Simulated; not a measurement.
# Run report: C2H7Si2, molecular dynamics (part 1 of 2)

System: C2H7Si2, multiplicity 2, SMILES C=C[SiH2][SiH2].
Method: UKS BLYP-d4/def2-SVP.

The geometry comes from this level: PBE0-D4/def2-TZVP. Figures and captions count atoms from 1; the log counts them from 0 in places.

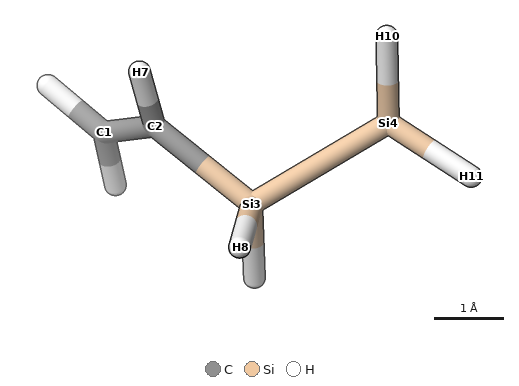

*The starting structure (stick view, seen at a tilt; atoms are numbered from 1 in the order of the input).*

Bond lengths as drawn: C–C 1.33 Å, C–H 1.09 Å, C–Si 1.86 Å, H–Si 1.49 Å and Si–Si 2.33 Å.

Input:
```yaml
crystal:
  periodic: [false, false, false]
  atoms:
    - {symbol: C, position_ang: [-1.036246, 1.907031, 0.261935]}
    - {symbol: C, position_ang: [-0.098458, 1.146265, -0.295849]}
    - {symbol: Si, position_ang: [0.649411, -0.335967, 0.544434]}
    - {symbol: Si, position_ang: [0.034954, -2.278886, -0.589121]}
    - {symbol: H, position_ang: [-1.468380, 2.760623, -0.253008]}
    - {symbol: H, position_ang: [-1.412987, 1.710298, 1.261701]}
    - {symbol: H, position_ang: [0.236317, 1.395642, -1.301775]}
    - {symbol: H, position_ang: [2.136257, -0.211652, 0.584488]}
    - {symbol: H, position_ang: [0.145407, -0.411455, 1.942994]}
    - {symbol: H, position_ang: [0.229641, -2.205210, -2.064714]}
    - {symbol: H, position_ang: [0.649582, -3.533388, -0.070486]}
basis:
  gaussian: {orbitals: def2-SVP}
magnetization: {spin_polarized: true, initial_magnetization: 1}
hamiltonian: {xc: {name: BLYP}, dispersion: d4}
md: {timestep: 0.5 fs, n_steps: 50, ensemble: nvt_nose_hoover, temperature: 300, initial_velocities: maxwell_boltzmann, seed: 605}
```

Hardware: 4 threads of Intel Xeon @ 2.50GHz, 15 GiB of memory available, shared host.

Run as:
```bash
dft run in.yaml --threads 4 --pin off --events-out ev --progress --plain --max-ram 10444MiB
```

Output:
```
Functional definition: BLYP
  name "BLYP"
  cite "Becke, Phys. Rev. A 38, 3098 (1988) doi:10.1103/PhysRevA.38.3098"
  cite "Lee, Yang & Parr, Phys. Rev. B 37, 785 (1988) doi:10.1103/PhysRevB.37.785"
  parameter beta = 0.0042
  parameter a = 0.04918
  parameter b = 0.132
  parameter c = 0.2533
  parameter d = 0.349
  exchange = b88_x(beta = beta)
  correlation = lyp_c(a = a, b = b, c = c, d = d)
1114 factors; their error is unknown
mean field evaluation 1: about -17910.0527 eV, gradient 5.4e1 eV
mean field evaluation 2: about -17549.7385 eV, gradient 1.7e2 eV
mean field evaluation 4: about -17931.2182 eV, gradient 1.4e1 eV
mean field evaluation 8: about -17932.9890 eV, gradient 2.8e-1 eV
mean field evaluation 16: about -17932.9029 eV, gradient 1.4e-3 eV
mean field -17932.90289579 eV, -659.0220260622 hartree, gradient 7.5e-5 eV, S^2 0.752110; 0 other end points of the search recorded, 0 dependent functions left out
the calculation of the forces begins
reference -17932.90326046 eV, -659.0220394634 hartree; 24, 23 occupied and 75, 76 virtual orbitals, 1114 factors
md step     0: t =     0.00 fs  T =   300.0 K  F+E_penalty+E_count = -17933.44123363 eV  E_kin = 0.349002 eV  conserved = -17933.09223163 eV  (33 SCF iters)
these checks for a lower state are left out or cut short: starts, cluster_reference, orbital_swaps, neighbouring_geometries, increment
1114 factors; their error is unknown
mean field -17932.90223870 eV, -659.0220019144 hartree, gradient 1.2e-5 eV, S^2 0.752109; 0 other end points of the search recorded, 0 dependent functions left out
the calculation of the forces begins
reference -17932.90260399 eV, -659.0220153387 hartree; 24, 23 occupied and 75, 76 virtual orbitals, 1114 factors
md step     1: t =     0.50 fs  T =   299.4 K  F+E_penalty+E_count = -17933.44056953 eV  E_kin = 0.348349 eV  conserved = -17933.09222100 eV  (33 SCF iters, 3 dispersion substeps)
[... from here on the SCF iterations and repeated set-up lines of each step are left out, up to the last step ...]
md step     2: t =     1.00 fs  T =   293.1 K  F+E_penalty+E_count = -17933.43309700 eV  E_kin = 0.340963 eV  conserved = -17933.09213386 eV  (34 SCF iters, 3 dispersion substeps)
md step     3: t =     1.50 fs  T =   282.1 K  F+E_penalty+E_count = -17933.42013936 eV  E_kin = 0.328129 eV  conserved = -17933.09201075 eV  (33 SCF iters, 3 dispersion substeps)
md step     4: t =     2.00 fs  T =   267.9 K  F+E_penalty+E_count = -17933.40357993 eV  E_kin = 0.311683 eV  conserved = -17933.09189851 eV  (33 SCF iters, 3 dispersion substeps)
md step     5: t =     2.50 fs  T =   252.2 K  F+E_penalty+E_count = -17933.38516509 eV  E_kin = 0.293349 eV  conserved = -17933.09182119 eV  (34 SCF iters, 3 dispersion substeps)
md step     6: t =     3.00 fs  T =   235.8 K  F+E_penalty+E_count = -17933.36612807 eV  E_kin = 0.274366 eV  conserved = -17933.09177247 eV  (34 SCF iters, 3 dispersion substeps)
md step     7: t =     3.50 fs  T =   219.7 K  F+E_penalty+E_count = -17933.34726367 eV  E_kin = 0.255552 eV  conserved = -17933.09172950 eV  (33 SCF iters, 3 dispersion substeps)
md step     8: t =     4.00 fs  T =   204.3 K  F+E_penalty+E_count = -17933.32926277 eV  E_kin = 0.237618 eV  conserved = -17933.09167259 eV  (33 SCF iters, 3 dispersion substeps)
md step     9: t =     4.50 fs  T =   190.3 K  F+E_penalty+E_count = -17933.31299368 eV  E_kin = 0.221434 eV  conserved = -17933.09160134 eV  (34 SCF iters, 3 dispersion substeps)
md step    10: t =     5.00 fs  T =   178.8 K  F+E_penalty+E_count = -17933.29952021 eV  E_kin = 0.208045 eV  conserved = -17933.09153262 eV  (35 SCF iters, 3 dispersion substeps)
md step    11: t =     5.50 fs  T =   170.6 K  F+E_penalty+E_count = -17933.28987170 eV  E_kin = 0.198462 eV  conserved = -17933.09148649 eV  (34 SCF iters, 3 dispersion substeps)
md step    12: t =     6.00 fs  T =   166.2 K  F+E_penalty+E_count = -17933.28473324 eV  E_kin = 0.193355 eV  conserved = -17933.09147877 eV  (35 SCF iters, 3 dispersion substeps)
md step    13: t =     6.50 fs  T =   165.8 K  F+E_penalty+E_count = -17933.28421408 eV  E_kin = 0.192829 eV  conserved = -17933.09151221 eV  (34 SCF iters, 3 dispersion substeps)
md step    14: t =     7.00 fs  T =   168.8 K  F+E_penalty+E_count = -17933.28780152 eV  E_kin = 0.196382 eV  conserved = -17933.09157823 eV  (33 SCF iters, 3 dispersion substeps)
md step    15: t =     7.50 fs  T =   174.5 K  F+E_penalty+E_count = -17933.29448817 eV  E_kin = 0.203022 eV  conserved = -17933.09166225 eV  (34 SCF iters, 3 dispersion substeps)
md step    16: t =     8.00 fs  T =   181.8 K  F+E_penalty+E_count = -17933.30298963 eV  E_kin = 0.211476 eV  conserved = -17933.09175184 eV  (34 SCF iters, 3 dispersion substeps)
md step    17: t =     8.50 fs  T =   189.4 K  F+E_penalty+E_count = -17933.31193739 eV  E_kin = 0.220383 eV  conserved = -17933.09184115 eV  (35 SCF iters, 3 dispersion substeps)
md step    18: t =     9.00 fs  T =   196.3 K  F+E_penalty+E_count = -17933.31997849 eV  E_kin = 0.228392 eV  conserved = -17933.09192817 eV  (33 SCF iters, 3 dispersion substeps)
md step    19: t =     9.50 fs  T =   201.3 K  F+E_penalty+E_count = -17933.32581654 eV  E_kin = 0.234212 eV  conserved = -17933.09200603 eV  (34 SCF iters, 3 dispersion substeps)
md step    20: t =    10.00 fs  T =   203.5 K  F+E_penalty+E_count = -17933.32832633 eV  E_kin = 0.236737 eV  conserved = -17933.09205675 eV  (33 SCF iters, 3 dispersion substeps)
md step    21: t =    10.50 fs  T =   202.3 K  F+E_penalty+E_count = -17933.32685396 eV  E_kin = 0.235341 eV  conserved = -17933.09204954 eV  (33 SCF iters, 3 dispersion substeps)
md step    22: t =    11.00 fs  T =   198.0 K  F+E_penalty+E_count = -17933.32166901 eV  E_kin = 0.230318 eV  conserved = -17933.09196024 eV  (34 SCF iters, 3 dispersion substeps)
md step    23: t =    11.50 fs  T =   191.8 K  F+E_penalty+E_count = -17933.31428930 eV  E_kin = 0.223176 eV  conserved = -17933.09179682 eV  (34 SCF iters, 3 dispersion substeps)
md step    24: t =    12.00 fs  T =   186.1 K  F+E_penalty+E_count = -17933.30732177 eV  E_kin = 0.216470 eV  conserved = -17933.09161063 eV  (34 SCF iters, 3 dispersion substeps)
md step    25: t =    12.50 fs  T =   183.1 K  F+E_penalty+E_count = -17933.30368087 eV  E_kin = 0.213043 eV  conserved = -17933.09147488 eV  (33 SCF iters, 3 dispersion substeps)
md step    26: t =    13.00 fs  T =   184.8 K  F+E_penalty+E_count = -17933.30548072 eV  E_kin = 0.214954 eV  conserved = -17933.09144659 eV  (33 SCF iters, 3 dispersion substeps)
md step    27: t =    13.50 fs  T =   191.4 K  F+E_penalty+E_count = -17933.31317683 eV  E_kin = 0.222650 eV  conserved = -17933.09153462 eV  (33 SCF iters, 3 dispersion substeps)
md step    28: t =    14.00 fs  T =   201.9 K  F+E_penalty+E_count = -17933.32542527 eV  E_kin = 0.234832 eV  conserved = -17933.09169823 eV  (32 SCF iters, 3 dispersion substeps)
md step    29: t =    14.50 fs  T =   214.1 K  F+E_penalty+E_count = -17933.33968211 eV  E_kin = 0.249018 eV  conserved = -17933.09187467 eV  (32 SCF iters, 3 dispersion substeps)
md step    30: t =    15.00 fs  T =   225.6 K  F+E_penalty+E_count = -17933.35314906 eV  E_kin = 0.262464 eV  conserved = -17933.09201173 eV  (33 SCF iters, 3 dispersion substeps)
md step    31: t =    15.50 fs  T =   234.6 K  F+E_penalty+E_count = -17933.36357957 eV  E_kin = 0.272946 eV  conserved = -17933.09208579 eV  (33 SCF iters, 3 dispersion substeps)
md step    32: t =    16.00 fs  T =   240.0 K  F+E_penalty+E_count = -17933.36966424 eV  E_kin = 0.279147 eV  conserved = -17933.09210116 eV  (32 SCF iters, 3 dispersion substeps)
md step    33: t =    16.50 fs  T =   241.2 K  F+E_penalty+E_count = -17933.37099750 eV  E_kin = 0.280640 eV  conserved = -17933.09207749 eV  (32 SCF iters, 3 dispersion substeps)
md step    34: t =    17.00 fs  T =   238.7 K  F+E_penalty+E_count = -17933.36780587 eV  E_kin = 0.277631 eV  conserved = -17933.09203394 eV  (32 SCF iters, 3 dispersion substeps)
md step    35: t =    17.50 fs  T =   232.7 K  F+E_penalty+E_count = -17933.36065518 eV  E_kin = 0.270671 eV  conserved = -17933.09198320 eV  (32 SCF iters, 3 dispersion substeps)
md step    36: t =    18.00 fs  T =   223.9 K  F+E_penalty+E_count = -17933.35026562 eV  E_kin = 0.260476 eV  conserved = -17933.09192683 eV  (33 SCF iters, 3 dispersion substeps)
md step    37: t =    18.50 fs  T =   213.1 K  F+E_penalty+E_count = -17933.33747847 eV  E_kin = 0.247891 eV  conserved = -17933.09186108 eV  (33 SCF iters, 3 dispersion substeps)
md step    38: t =    19.00 fs  T =   201.1 K  F+E_penalty+E_count = -17933.32330580 eV  E_kin = 0.233928 eV  conserved = -17933.09178372 eV  (32 SCF iters, 3 dispersion substeps)
md step    39: t =    19.50 fs  T =   188.9 K  F+E_penalty+E_count = -17933.30895415 eV  E_kin = 0.219787 eV  conserved = -17933.09170113 eV  (33 SCF iters, 3 dispersion substeps)
md step    40: t =    20.00 fs  T =   177.7 K  F+E_penalty+E_count = -17933.29572484 eV  E_kin = 0.206756 eV  conserved = -17933.09162692 eV  (35 SCF iters, 3 dispersion substeps)
md step    41: t =    20.50 fs  T =   168.5 K  F+E_penalty+E_count = -17933.28479611 eV  E_kin = 0.195999 eV  conserved = -17933.09157748 eV  (33 SCF iters, 3 dispersion substeps)
md step    42: t =    21.00 fs  T =   161.9 K  F+E_penalty+E_count = -17933.27698882 eV  E_kin = 0.188333 eV  conserved = -17933.09155678 eV  (33 SCF iters, 3 dispersion substeps)
md step    43: t =    21.50 fs  T =   158.3 K  F+E_penalty+E_count = -17933.27269010 eV  E_kin = 0.184157 eV  conserved = -17933.09155549 eV  (34 SCF iters, 3 dispersion substeps)
md step    44: t =    22.00 fs  T =   157.8 K  F+E_penalty+E_count = -17933.27197982 eV  E_kin = 0.183568 eV  conserved = -17933.09155929 eV  (33 SCF iters, 3 dispersion substeps)
md step    45: t =    22.50 fs  T =   160.3 K  F+E_penalty+E_count = -17933.27482644 eV  E_kin = 0.186537 eV  conserved = -17933.09156593 eV  (32 SCF iters, 3 dispersion substeps)
md step    46: t =    23.00 fs  T =   165.8 K  F+E_penalty+E_count = -17933.28110739 eV  E_kin = 0.192929 eV  conserved = -17933.09159271 eV  (33 SCF iters, 3 dispersion substeps)
md step    47: t =    23.50 fs  T =   173.8 K  F+E_penalty+E_count = -17933.29034783 eV  E_kin = 0.202245 eV  conserved = -17933.09166526 eV  (33 SCF iters, 3 dispersion substeps)
md step    48: t =    24.00 fs  T =   183.3 K  F+E_penalty+E_count = -17933.30136168 eV  E_kin = 0.213292 eV  conserved = -17933.09179165 eV  (34 SCF iters, 3 dispersion substeps)
md step    49: t =    24.50 fs  T =   192.6 K  F+E_penalty+E_count = -17933.31215823 eV  E_kin = 0.224106 eV  conserved = -17933.09194712 eV  (33 SCF iters, 3 dispersion substeps)
these checks for a lower state are left out or cut short: starts, cluster_reference, orbital_swaps, neighbouring_geometries, increment
1114 factors; their error is unknown
mean field evaluation 416: about -17932.7736 eV, gradient 1.2e-5 eV
mean field -17932.77356873 eV, -659.0172733803 hartree, gradient 1.2e-5 eV, S^2 0.751984; 0 other end points of the search recorded, 0 dependent functions left out
the calculation of the forces begins
reference -17932.77393072 eV, -659.0172866830 hartree; 24, 23 occupied and 75, 76 virtual orbitals, 1114 factors
1114 factors; their error is unknown
mean field -17932.77356873 eV, -659.0172733803 hartree, gradient 1.3e-5 eV, S^2 0.751984; 1 other end points of the search recorded, 0 dependent functions left out
the calculation of the forces begins
reference -17932.77393072 eV, -659.0172866830 hartree; 24, 23 occupied and 75, 76 virtual orbitals, 1114 factors
md step    50: t =    25.00 fs  T =   199.7 K  F+E_penalty+E_count = -17933.32033024 eV  E_kin = 0.232328 eV  conserved = -17933.09208187 eV  (33 SCF iters, 3 dispersion substeps)
```

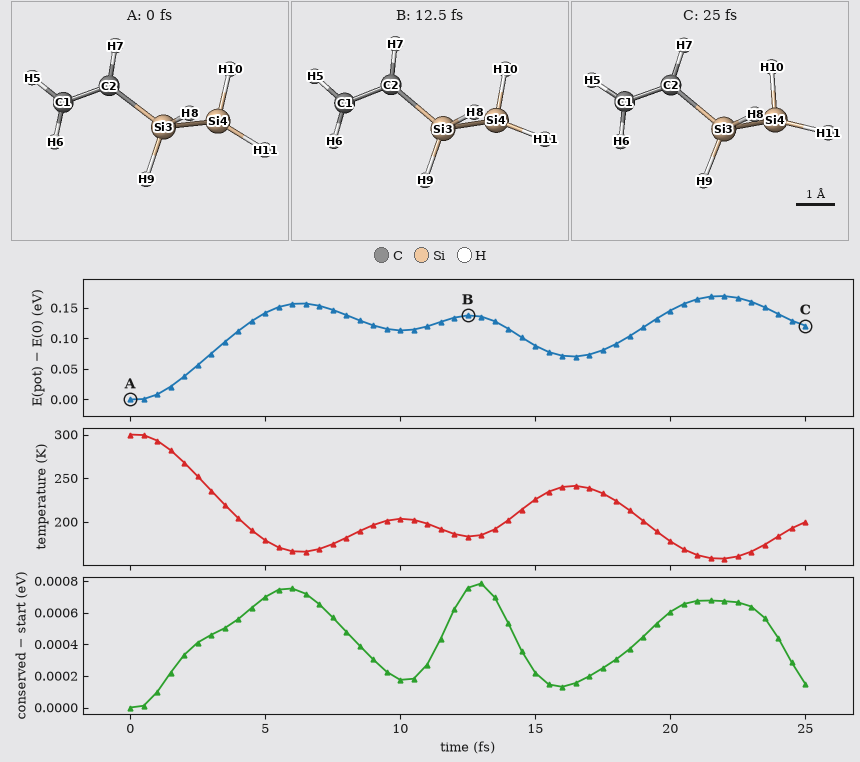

*Frames of the molecular dynamics (ball-and-stick, seen at a tilt) above the curves, on which the letters mark them.*

The trajectory kept here has 51 frames over 25 fs. The temperature starts at 300 K, ranges from 158 to 300 K and averages 197 K over the second half. The potential energy ends 0.121 eV above its first value. The conserved quantity stays within 0.00079 eV. After an unweighted best fit of the last frame on the first, the root-mean-square displacement is 0.25 Å, and H10 has moved furthest (0.48 Å).

```
Total energy: -17933.32069223 eV, -659.0373797980 hartree
Atom 0 at    -1.082054     1.832368     0.177855 Å, force     0.116916    -0.071712    -0.354659 eV/Å
Atom 1 at    -0.067279     1.101924    -0.329235 Å, force     0.529010    -0.186233    -0.710945 eV/Å
Atom 2 at     0.703864    -0.332803     0.628262 Å, force     0.016498     0.026481    -0.080915 eV/Å
Atom 3 at    -0.017160    -2.232157    -0.607785 Å, force     0.275656     0.044303     0.173134 eV/Å
Atom 4 at    -1.690703     2.620543    -0.314276 Å, force     0.336722    -0.223641    -0.096257 eV/Å
Atom 5 at    -1.350558     1.570824     1.195192 Å, force    -0.463797     0.226958     0.695635 eV/Å
Atom 6 at     0.320261     1.166609    -1.385838 Å, force    -0.439139     0.385472     0.517587 eV/Å
Atom 7 at     2.225211    -0.332556     0.599392 Å, force    -0.227256     0.073374    -0.017869 eV/Å
Atom 8 at     0.264975    -0.274868     2.072126 Å, force    -0.007694    -0.113823    -0.150713 eV/Å
Atom 9 at    -0.129935    -1.864926    -2.081811 Å, force     0.047251    -0.132380     0.218998 eV/Å
Atom 10 at     0.985725    -3.352894    -0.401520 Å, force    -0.184167    -0.028797    -0.193996 eV/Å
Dipole moment:    -0.083808     0.114931    -0.009298 e Å
```

Trajectory as extended XYZ (Å, eV, eV/Å), 19 of the 51 frames kept, from step=0 to step=50:
```
11
Properties=species:S:1:pos:R:3:forces:R:3 step=0 time_fs=0.0 energy=-17933.44123 temperature=300.0
C    -1.0362    1.9070    0.2619   -0.4268   0.3562   0.2235
C    -0.0985    1.1463   -0.2958    0.4793  -0.4536  -0.1497
Si    0.6494   -0.3360    0.5444    0.0934  -0.1617   0.0584
Si    0.0350   -2.2789   -0.5891   -0.2382  -0.0102   0.0524
H    -1.4684    2.7606   -0.2530   -0.2482   0.4662  -0.2618
H    -1.4130    1.7103    1.2617   -0.2251  -0.0809   0.5367
H     0.2363    1.3956   -1.3018    0.1955   0.1041  -0.5287
H     2.1363   -0.2117    0.5845    0.2756   0.0101   0.0150
H     0.1454   -0.4115    1.9430   -0.0699  -0.0166   0.2307
H     0.2296   -2.2052   -2.0647    0.0447   0.0163  -0.2649
H     0.6496   -3.5334   -0.0705    0.1198  -0.2298   0.0884
11
Properties=species:S:1:pos:R:3:forces:R:3 step=3 time_fs=1.5 energy=-17933.42014 temperature=282.1
C    -1.0356    1.8951    0.2601   -0.3940   0.8501  -0.5461
C    -0.0948    1.1380   -0.2986    0.5013  -0.0874  -0.6605
Si    0.6502   -0.3338    0.5512    0.2780  -0.2447  -0.0311
Si    0.0310   -2.2722   -0.5907    0.0906  -0.7062   0.0938
H    -1.4604    2.7526   -0.2804   -0.1312   0.1402  -0.0045
H    -1.4119    1.7201    1.2461   -0.4404  -0.2021   1.1014
H     0.2115    1.4329   -1.3205    0.1655  -0.2343   0.0150
H     2.1444   -0.2307    0.5672    0.1798   0.0202   0.0430
H     0.1578   -0.4053    1.9570   -0.0627   0.0025   0.1608
H     0.2112   -2.2120   -2.0831    0.0174   0.0569  -0.0277
H     0.7004   -3.5604   -0.0795   -0.2044   0.4049  -0.1441
```

The run behind this (11 atoms in its input) needed 66 s of wall time on 4 threads of Intel Xeon Platinum 8175M. The machine was shared, so the time is rough. The program was a development build.
